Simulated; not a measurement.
## Si₂NH₇O₂: molecular dynamics

The run: molecular dynamics of Si₂NH₇O₂. Method and program: RKS revPBE-d4/def2-SVP.

The geometry comes from this level: PBE0-D4/def2-TZVP. Figures and captions count atoms from 1; the log counts them from 0 in places.

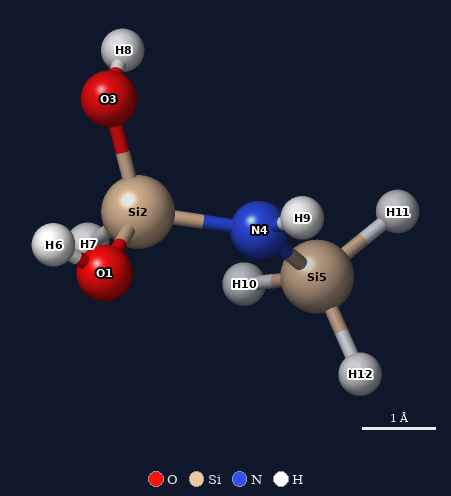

**Figure 1.** The structure as given in the input (ball-and-stick view, seen at a tilt; atoms are numbered from 1 in the order of the input).

## The input
```yaml
crystal:
  periodic: [false, false, false]
  atoms:
    - {symbol: O, position_ang: [-1.167173, 1.751922, 1.101421]}
    - {symbol: Si, position_ang: [0.063702, 0.710818, 0.824579]}
    - {symbol: O, position_ang: [0.466150, 0.164472, 2.323097]}
    - {symbol: N, position_ang: [-0.464879, -0.509476, -0.247331]}
    - {symbol: Si, position_ang: [0.168640, -0.960993, -1.789812]}
    - {symbol: H, position_ang: [-1.187053, 2.159184, 1.968993]}
    - {symbol: H, position_ang: [1.229063, 1.354657, 0.175768]}
    - {symbol: H, position_ang: [1.182240, -0.468355, 2.387046]}
    - {symbol: H, position_ang: [-1.324155, -0.970708, 0.024603]}
    - {symbol: H, position_ang: [1.456894, -0.248367, -1.972657]}
    - {symbol: H, position_ang: [0.403954, -2.429385, -1.855357]}
    - {symbol: H, position_ang: [-0.750382, -0.608971, -2.906250]}
basis:
  gaussian: {orbitals: def2-SVP}
hamiltonian: {xc: {name: revPBE}, dispersion: d4}
md: {timestep: 0.5 fs, n_steps: 30, ensemble: nve, temperature: 1500, initial_velocities: maxwell_boltzmann, seed: 400}
```

Run as:
```bash
dft run in.yaml --threads 4 --pin off --events-out ev --progress --plain --max-ram 10444MiB
```

## Output
```
Functional definition: revPBE
  name "revPBE"
  cite "Zhang & Yang, Phys. Rev. Lett. 80, 890 (1998) doi:10.1103/PhysRevLett.80.890"
  cite "Perdew, Burke & Ernzerhof, Phys. Rev. Lett. 77, 3865 (1996) doi:10.1103/PhysRevLett.77.3865"
  parameter kappa = 1.245
  parameter beta = 0.06672455060314922
  exchange = pbe_x(kappa = kappa, mu = beta*pi^2/3)
  correlation = pbe_c(beta = beta)
1256 factors; their error is unknown
mean field evaluation 1: about -21427.1610 eV, gradient 9.1e1 eV
mean field evaluation 2: about -21383.4022 eV, gradient 1.7e2 eV
mean field evaluation 4: about -21442.0635 eV, gradient 7.3e0 eV
mean field evaluation 8: about -21442.1081 eV, gradient 1.7e-1 eV
mean field evaluation 16: about -21442.1081 eV, gradient 4.5e-5 eV
mean field -21442.10811932 eV, -787.9829394022 hartree, gradient 4.5e-5 eV, S^2 0.000000; 0 other end points of the search recorded, 0 dependent functions left out
the calculation of the forces begins
reference -21442.10816912 eV, -787.9829412324 hartree; 29, 29 occupied and 84, 84 virtual orbitals, 1256 factors
md step     0: t =     0.00 fs  T =  1500.0 K  F+E_penalty+E_count = -21442.90209984 eV  E_kin = 1.938900 eV  conserved = -21440.96319985 eV  (26 SCF iters)
these checks for a lower state are left out or cut short: starts, cluster_reference, orbital_swaps, neighbouring_geometries, increment
1256 factors; their error is unknown
mean field -21441.95275247 eV, -787.9772297758 hartree, gradient 1.6e-5 eV, S^2 0.000000; 0 other end points of the search recorded, 0 dependent functions left out
the calculation of the forces begins
reference -21441.95280178 eV, -787.9772315876 hartree; 29, 29 occupied and 84, 84 virtual orbitals, 1256 factors
md step     1: t =     0.50 fs  T =  1382.4 K  F+E_penalty+E_count = -21442.74919461 eV  E_kin = 1.786877 eV  conserved = -21440.96231720 eV  (30 SCF iters, 3 dispersion substeps)
[... from here on the SCF iterations and repeated set-up lines of each step are left out, up to the last step ...]
md step     2: t =     1.00 fs  T =  1173.9 K  F+E_penalty+E_count = -21442.47124764 eV  E_kin = 1.517433 eV  conserved = -21440.95381434 eV  (30 SCF iters, 3 dispersion substeps)
md step     3: t =     1.50 fs  T =   981.0 K  F+E_penalty+E_count = -21442.21040487 eV  E_kin = 1.268037 eV  conserved = -21440.94236817 eV  (30 SCF iters, 3 dispersion substeps)
md step     4: t =     2.00 fs  T =   926.0 K  F+E_penalty+E_count = -21442.13759051 eV  E_kin = 1.196910 eV  conserved = -21440.94068038 eV  (29 SCF iters, 3 dispersion substeps)
md step     5: t =     2.50 fs  T =  1025.9 K  F+E_penalty+E_count = -21442.27714514 eV  E_kin = 1.326127 eV  conserved = -21440.95101770 eV  (30 SCF iters, 3 dispersion substeps)
md step     6: t =     3.00 fs  T =  1173.2 K  F+E_penalty+E_count = -21442.47743002 eV  E_kin = 1.516422 eV  conserved = -21440.96100848 eV  (29 SCF iters, 3 dispersion substeps)
md step     7: t =     3.50 fs  T =  1249.3 K  F+E_penalty+E_count = -21442.57803749 eV  E_kin = 1.614894 eV  conserved = -21440.96314313 eV  (29 SCF iters, 3 dispersion substeps)
md step     8: t =     4.00 fs  T =  1212.3 K  F+E_penalty+E_count = -21442.52680376 eV  E_kin = 1.567063 eV  conserved = -21440.95974037 eV  (30 SCF iters, 3 dispersion substeps)
md step     9: t =     4.50 fs  T =  1086.7 K  F+E_penalty+E_count = -21442.35969313 eV  E_kin = 1.404687 eV  conserved = -21440.95500610 eV  (30 SCF iters, 3 dispersion substeps)
md step    10: t =     5.00 fs  T =   920.7 K  F+E_penalty+E_count = -21442.14123882 eV  E_kin = 1.190113 eV  conserved = -21440.95112627 eV  (30 SCF iters, 3 dispersion substeps)
md step    11: t =     5.50 fs  T =   758.1 K  F+E_penalty+E_count = -21441.92858544 eV  E_kin = 0.979974 eV  conserved = -21440.94861099 eV  (30 SCF iters, 3 dispersion substeps)
md step    12: t =     6.00 fs  T =   629.0 K  F+E_penalty+E_count = -21441.76038813 eV  E_kin = 0.813081 eV  conserved = -21440.94730735 eV  (30 SCF iters, 3 dispersion substeps)
md step    13: t =     6.50 fs  T =   549.4 K  F+E_penalty+E_count = -21441.65716119 eV  E_kin = 0.710219 eV  conserved = -21440.94694226 eV  (30 SCF iters, 3 dispersion substeps)
md step    14: t =     7.00 fs  T =   524.0 K  F+E_penalty+E_count = -21441.62466661 eV  E_kin = 0.677362 eV  conserved = -21440.94730480 eV  (31 SCF iters, 3 dispersion substeps)
md step    15: t =     7.50 fs  T =   548.4 K  F+E_penalty+E_count = -21441.65707793 eV  E_kin = 0.708802 eV  conserved = -21440.94827594 eV  (31 SCF iters, 3 dispersion substeps)
md step    16: t =     8.00 fs  T =   610.6 K  F+E_penalty+E_count = -21441.73907065 eV  E_kin = 0.789279 eV  conserved = -21440.94979157 eV  (30 SCF iters, 3 dispersion substeps)
md step    17: t =     8.50 fs  T =   692.8 K  F+E_penalty+E_count = -21441.84723892 eV  E_kin = 0.895464 eV  conserved = -21440.95177496 eV  (30 SCF iters, 3 dispersion substeps)
md step    18: t =     9.00 fs  T =   772.0 K  F+E_penalty+E_count = -21441.95194134 eV  E_kin = 0.997859 eV  conserved = -21440.95408211 eV  (30 SCF iters, 3 dispersion substeps)
md step    19: t =     9.50 fs  T =   823.2 K  F+E_penalty+E_count = -21442.02048521 eV  E_kin = 1.064012 eV  conserved = -21440.95647363 eV  (30 SCF iters, 3 dispersion substeps)
md step    20: t =    10.00 fs  T =   822.9 K  F+E_penalty+E_count = -21442.02214624 eV  E_kin = 1.063722 eV  conserved = -21440.95842402 eV  (29 SCF iters, 3 dispersion substeps)
md step    21: t =    10.50 fs  T =   758.0 K  F+E_penalty+E_count = -21441.93815846 eV  E_kin = 0.979775 eV  conserved = -21440.95838392 eV  (30 SCF iters, 3 dispersion substeps)
md step    22: t =    11.00 fs  T =   643.7 K  F+E_penalty+E_count = -21441.78581142 eV  E_kin = 0.832048 eV  conserved = -21440.95376361 eV  (30 SCF iters, 3 dispersion substeps)
md step    23: t =    11.50 fs  T =   544.6 K  F+E_penalty+E_count = -21441.64968635 eV  E_kin = 0.704007 eV  conserved = -21440.94567978 eV  (29 SCF iters, 3 dispersion substeps)
md step    24: t =    12.00 fs  T =   548.8 K  F+E_penalty+E_count = -21441.65247272 eV  E_kin = 0.709317 eV  conserved = -21440.94315562 eV  (29 SCF iters, 3 dispersion substeps)
md step    25: t =    12.50 fs  T =   678.6 K  F+E_penalty+E_count = -21441.82802072 eV  E_kin = 0.877207 eV  conserved = -21440.95081406 eV  (30 SCF iters, 3 dispersion substeps)
md step    26: t =    13.00 fs  T =   853.7 K  F+E_penalty+E_count = -21442.06302785 eV  E_kin = 1.103448 eV  conserved = -21440.95958007 eV  (30 SCF iters, 3 dispersion substeps)
md step    27: t =    13.50 fs  T =   972.3 K  F+E_penalty+E_count = -21442.21843441 eV  E_kin = 1.256739 eV  conserved = -21440.96169534 eV  (28 SCF iters, 3 dispersion substeps)
md step    28: t =    14.00 fs  T =   995.0 K  F+E_penalty+E_count = -21442.24474850 eV  E_kin = 1.286139 eV  conserved = -21440.95860906 eV  (30 SCF iters, 3 dispersion substeps)
md step    29: t =    14.50 fs  T =   943.3 K  F+E_penalty+E_count = -21442.17361514 eV  E_kin = 1.219275 eV  conserved = -21440.95434003 eV  (30 SCF iters, 3 dispersion substeps)
these checks for a lower state are left out or cut short: starts, cluster_reference, orbital_swaps, neighbouring_geometries, increment
1256 factors; their error is unknown
mean field -21441.27477668 eV, -787.9523146249 hartree, gradient 5.5e-6 eV, S^2 0.000000; 0 other end points of the search recorded, 0 dependent functions left out
the calculation of the forces begins
reference -21441.27482708 eV, -787.9523164772 hartree; 29, 29 occupied and 84, 84 virtual orbitals, 1256 factors
1256 factors; their error is unknown
mean field evaluation 256: about -21441.3554 eV, gradient 1.2e-1 eV
mean field -21441.27477668 eV, -787.9523146249 hartree, gradient 7.5e-6 eV, S^2 0.000000; 1 other end points of the search recorded, 0 dependent functions left out
the calculation of the forces begins
reference -21441.27482708 eV, -787.9523164772 hartree; 29, 29 occupied and 84, 84 virtual orbitals, 1256 factors
md step    30: t =    15.00 fs  T =   859.6 K  F+E_penalty+E_count = -21442.06217385 eV  E_kin = 1.111124 eV  conserved = -21440.95104967 eV  (30 SCF iters, 3 dispersion substeps)
```

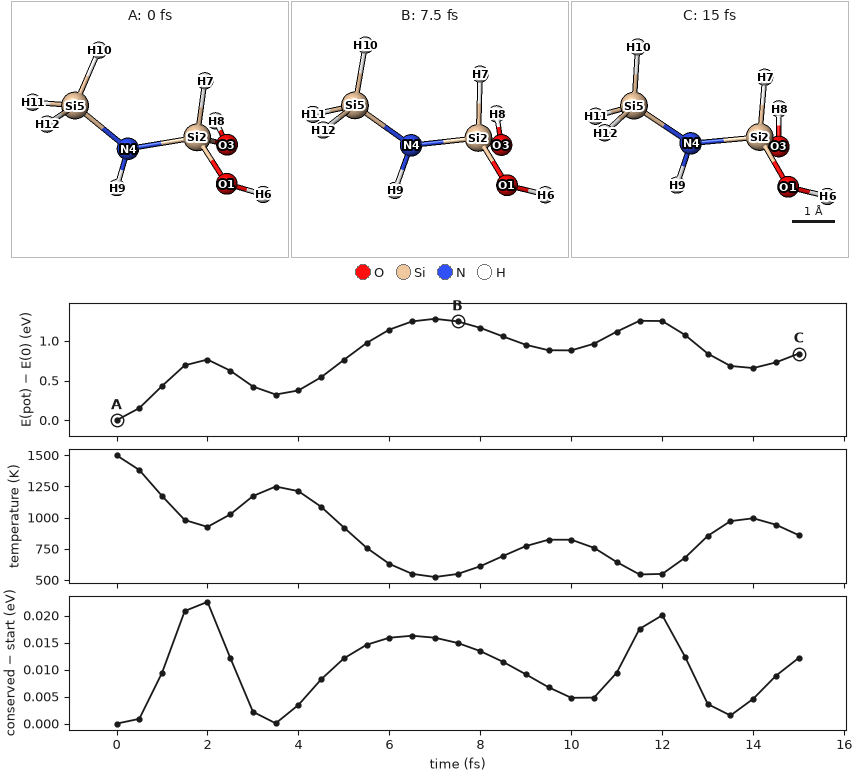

**Figure 2.** Frames of the molecular dynamics (ball-and-stick, seen at an oblique angle) above the curves, on which the letters mark them. The trajectory kept here has 31 frames over 15 fs. The temperature starts at 1500 K, ranges from 524 to 1500 K and averages 754 K over the second half. The potential energy ends 0.840 eV above its first value. The conserved quantity stays within 0.023 eV. After an unweighted best fit of the last frame on the first, the root-mean-square displacement is 0.23 Å, and H10 has moved furthest (0.43 Å).

```
Total energy: -21442.06222425 eV, -787.9812527895 hartree
Atom 0 at    -1.263038     1.818717     1.109713 Å, force     0.880618     0.755683     2.465104 eV/Å
Atom 1 at     0.066890     0.797498     0.839224 Å, force    -0.304055    -0.319284     0.678514 eV/Å
Atom 2 at     0.430064    -0.020644     2.255789 Å, force     1.222754     0.287008     0.958280 eV/Å
Atom 3 at    -0.322557    -0.455940    -0.224307 Å, force    -3.056173    -1.676131     0.362577 eV/Å
Atom 4 at     0.169570    -0.991061    -1.785915 Å, force    -1.087873    -1.286601    -0.552684 eV/Å
Atom 5 at    -1.213759     2.201772     2.085682 Å, force    -0.146198    -0.952687    -2.558981 eV/Å
Atom 6 at     1.386845     1.185851     0.317556 Å, force     0.342254     1.025631    -0.307703 eV/Å
Atom 7 at     1.414647    -0.188614     2.206885 Å, force    -1.127346     0.017156     0.329101 eV/Å
Atom 8 at    -1.203004    -1.077885     0.128261 Å, force     2.458473     1.705515    -0.979523 eV/Å
Atom 9 at     1.404610    -0.511214    -2.428208 Å, force     0.593100     0.364940     0.256622 eV/Å
Atom 10 at     0.144435    -2.486688    -1.608564 Å, force     0.400449    -0.160700    -0.255486 eV/Å
Atom 11 at    -0.921295    -0.778430    -2.779307 Å, force    -0.176003     0.239469    -0.395823 eV/Å
Dipole moment:     0.227983     0.140766     0.255548 e Å
```

## Trajectory as extended XYZ (Å, eV, eV/Å), 8 of the 31 frames kept, from step=0 to step=30
```
12
Properties=species:S:1:pos:R:3:forces:R:3 step=0 time_fs=0.0 energy=-21442.90210 temperature=1500.0
O    -1.1672    1.7519    1.1014   -0.9896   0.4840  -0.4416
Si    0.0637    0.7108    0.8246    0.7164   0.2352  -0.4390
O     0.4662    0.1645    2.3231   -0.2342   0.0121   1.1027
N    -0.4649   -0.5095   -0.2473   -0.0378  -0.1412  -0.0203
Si    0.1686   -0.9610   -1.7898    0.1357  -0.1446  -0.4301
H    -1.1871    2.1592    1.9690   -0.0046   0.2956   0.6213
H     1.2291    1.3547    0.1758    0.2802   0.1334  -0.2120
H     1.1822   -0.4684    2.3870    0.5244  -0.4619   0.0498
H    -1.3242   -0.9707    0.0246   -0.5465  -0.2829   0.1765
H     1.4569   -0.2484   -1.9727    0.2876   0.1519  -0.0578
H     0.4040   -2.4294   -1.8554    0.0698  -0.3545  -0.0468
H    -0.7504   -0.6090   -2.9062   -0.2012   0.0729  -0.3027
12
Properties=species:S:1:pos:R:3:forces:R:3 step=4 time_fs=2.0 energy=-21442.13759 temperature=926.0
O    -1.1781    1.7584    1.1040   -0.6593  -0.8196  -3.1529
Si    0.0589    0.7160    0.8356    1.1025   0.8040  -1.6473
O     0.4565    0.1478    2.2864   -0.3048  -0.2087   2.3942
N    -0.4460   -0.4968   -0.2303    6.6579   3.4919  -2.7373
Si    0.1711   -0.9636   -1.7859   -0.3268   0.5522  -0.3520
H    -1.1777    2.1267    1.9385   -0.1024   1.6151   3.3885
H     1.3094    1.2621    0.1943   -0.1744   0.2704  -0.0532
H     1.2131   -0.4248    2.3544    0.7936  -0.6003   0.0993
H    -1.1943   -0.9254   -0.0006   -7.4635  -4.2773   2.2994
H     1.4494   -0.2816   -2.0771    0.3795   0.1849   0.0463
H     0.3231   -2.4031   -1.8081    0.2749  -1.1532  -0.0546
H    -0.7822   -0.6516   -2.8922   -0.1771   0.1405  -0.2305
12
Properties=species:S:1:pos:R:3:forces:R:3 step=9 time_fs=4.5 energy=-21442.35969 temperature=1086.7
O    -1.1941    1.7652    1.0998   -0.4796   1.2656   1.6108
Si    0.0551    0.7241    0.8462    1.4339   1.6639  -2.5047
O     0.4441    0.1257    2.2491    1.5043  -1.7372   4.0955
N    -0.4053   -0.4725   -0.2172   -2.8123  -2.4258  -0.7420
Si    0.1736   -0.9660   -1.7818   -0.5253   0.2706  -0.7624
H    -1.1709    2.1507    2.0327   -0.0817  -0.4856  -1.4299
H     1.3988    1.1615    0.2151   -0.6498   0.4460   0.0793
H     1.2818   -0.3940    2.3175   -0.7706   0.4755  -0.0499
H    -1.3131   -1.0291    0.0548    1.9101   1.2173  -0.5451
H     1.4582   -0.3145   -2.2041    0.0588  -0.0141   0.2706
H     0.2366   -2.4284   -1.7520    0.3589  -0.8307  -0.0556
H    -0.8301   -0.6974   -2.8857    0.0534   0.1546   0.0336
12
Properties=species:S:1:pos:R:3:forces:R:3 step=13 time_fs=6.5 energy=-21441.65716 temperature=549.4
O    -1.2081    1.7733    1.0991   -0.1557   1.5590   2.6967
Si    0.0541    0.7331    0.8509    1.3829   2.0897  -2.5974
O     0.4378    0.1037    2.2299    1.6656  -1.8600   4.6503
N    -0.3780   -0.4585   -0.2098   -4.3979  -3.6639  -0.7782
Si    0.1748   -0.9674   -1.7796   -0.5991  -0.6153  -1.0606
H    -1.1691    2.1602    2.0719   -0.1407  -0.9124  -2.5592
H     1.4442    1.0999    0.2345   -0.7967   0.6150   0.0832
H     1.3122   -0.3548    2.2869   -0.8474   0.4225  -0.0071
H    -1.3739   -1.0883    0.0901    3.4958   2.2685  -1.0406
H     1.4688   -0.3407   -2.2947   -0.2640  -0.1752   0.5013
H     0.1827   -2.4845   -1.7096    0.4103   0.1155  -0.1120
H    -0.8669   -0.7275   -2.8800    0.2470   0.1565   0.2235
12
Properties=species:S:1:pos:R:3:forces:R:3 step=17 time_fs=8.5 energy=-21441.84724 temperature=692.8
O    -1.2225    1.7849    1.1044    0.2229   0.4182   0.5822
Si    0.0551    0.7448    0.8521    1.1890   2.0219  -2.3255
O     0.4351    0.0775    2.2218    0.2274  -1.0483   4.3128
N    -0.3624   -0.4542   -0.2046   -3.8722  -3.2993  -1.0708
Si    0.1752   -0.9697   -1.7789   -0.6524  -1.3099  -1.1394
H    -1.1727    2.1385    2.0225   -0.1623   0.0145  -0.4184
H     1.4597    1.0618    0.2570   -0.7284   0.8163   0.0419
H     1.3149   -0.3016    2.2564    0.5078  -0.2768   0.1574
H    -1.3061   -1.0640    0.0871    2.8876   1.9012  -0.8945
H     1.4699   -0.3733   -2.3662   -0.4097  -0.2205   0.6684
H     0.1446   -2.5370   -1.6715    0.4635   0.8119  -0.1924
H    -0.8946   -0.7515   -2.8661    0.3267   0.1708   0.2783
12
Properties=species:S:1:pos:R:3:forces:R:3 step=21 time_fs=10.5 energy=-21441.93816 temperature=758.0
O    -1.2365    1.7973    1.1106    0.4177  -1.3251  -3.2377
Si    0.0577    0.7593    0.8501    0.8930   1.4459  -1.7341
O     0.4331    0.0486    2.2240   -0.4298  -0.5337   3.5077
N    -0.3566   -0.4584   -0.2026    1.1397   0.3406  -2.4460
Si    0.1747   -0.9737   -1.7797   -0.7115  -1.6433  -0.9888
H    -1.1818    2.1204    1.9651   -0.0301   1.5296   3.4057
H     1.4480    1.0551    0.2809   -0.4397   1.0107  -0.0559
H     1.3343   -0.2570    2.2315    0.9478  -0.4157   0.2135
H    -1.1404   -0.9755    0.0539   -2.2242  -1.5130   0.7145
H     1.4560   -0.4140   -2.4126   -0.3076  -0.1333   0.7046
H     0.1240   -2.5598   -1.6408    0.4858   1.0374  -0.2547
H    -0.9102   -0.7689   -2.8420    0.2587   0.2000   0.1711
12
Properties=species:S:1:pos:R:3:forces:R:3 step=26 time_fs=13.0 energy=-21442.06303 temperature=853.7
O    -1.2523    1.8094    1.1100    0.7682   0.0518   0.5855
Si    0.0626    0.7801    0.8445    0.2327   0.4505  -0.3959
O     0.4301    0.0107    2.2383    1.1072  -0.3632   2.1573
N    -0.3426   -0.4605   -0.2103    2.8642   2.0845  -2.5686
Si    0.1726   -0.9819   -1.7826   -0.9106  -1.6800  -0.6602
H    -1.1965    2.1625    2.0327   -0.1526  -0.0852  -0.5707
H     1.4124    1.1012    0.3068    0.1230   1.1253  -0.2530
H     1.3944   -0.2193    2.2119   -0.8740   0.0788   0.2494
H    -1.0856   -0.9695    0.0638   -3.7867  -2.6932   1.3755
H     1.4245   -0.4706   -2.4338    0.1553   0.1278   0.5133
H     0.1243   -2.5351   -1.6161    0.4612   0.6660  -0.2876
H    -0.9171   -0.7798   -2.8043    0.0121   0.2370  -0.1451
12
Properties=species:S:1:pos:R:3:forces:R:3 step=30 time_fs=15.0 energy=-21442.06217 temperature=859.6
O    -1.2630    1.8187    1.1097    0.8806   0.7557   2.4651
Si    0.0669    0.7975    0.8392   -0.3041  -0.3193   0.6785
O     0.4301   -0.0206    2.2558    1.2228   0.2870   0.9583
N    -0.3226   -0.4559   -0.2243   -3.0562  -1.6761   0.3626
Si    0.1696   -0.9911   -1.7859   -1.0879  -1.2866  -0.5527
H    -1.2138    2.2018    2.0857   -0.1462  -0.9527  -2.5590
H     1.3868    1.1859    0.3176    0.3423   1.0256  -0.3077
H     1.4146   -0.1886    2.2069   -1.1273   0.0172   0.3291
H    -1.2030   -1.0779    0.1283    2.4585   1.7055  -0.9795
H     1.4046   -0.5112   -2.4282    0.5931   0.3649   0.2566
H     0.1444   -2.4867   -1.6086    0.4004  -0.1607  -0.2555
H    -0.9213   -0.7784   -2.7793   -0.1760   0.2395  -0.3958
```

## Key numbers

```json
{"quantity": "outcome", "value": "finished"}
{"quantity": "mean temperature over the second half", "value": "754 K"}
{"quantity": "trajectory", "value": "30 steps, 15 fs"}
{"quantity": "ensemble", "value": "nve"}
{"quantity": "temperature in the input", "value": "1500 K"}
{"quantity": "time step", "value": "0.5 fs"}
{"quantity": "potential energy (last step)", "value": "−21442.0622 eV"}
{"quantity": "mean-field energy (last step)", "value": "−21441.2748 eV"}
{"quantity": "dispersion energy (last step)", "value": "−0.7874 eV"}
{"quantity": "SCF solution under orbital rotations (last step)", "value": "stable"}
{"quantity": "largest force (length of the vector) (last step)", "value": "3.504 eV/Å"}
{"quantity": "dipole moment (last step)", "value": "1.78 D"}
{"quantity": "hardware", "value": "4 threads of AMD EPYC, 15 GiB of memory available, shared host"}
{"quantity": "wall time", "value": "26 s (CPU time 95 s)"}
{"quantity": "peak memory", "value": "0.54 GiB"}
```

## Remarks

So short a trajectory is not equilibrated.
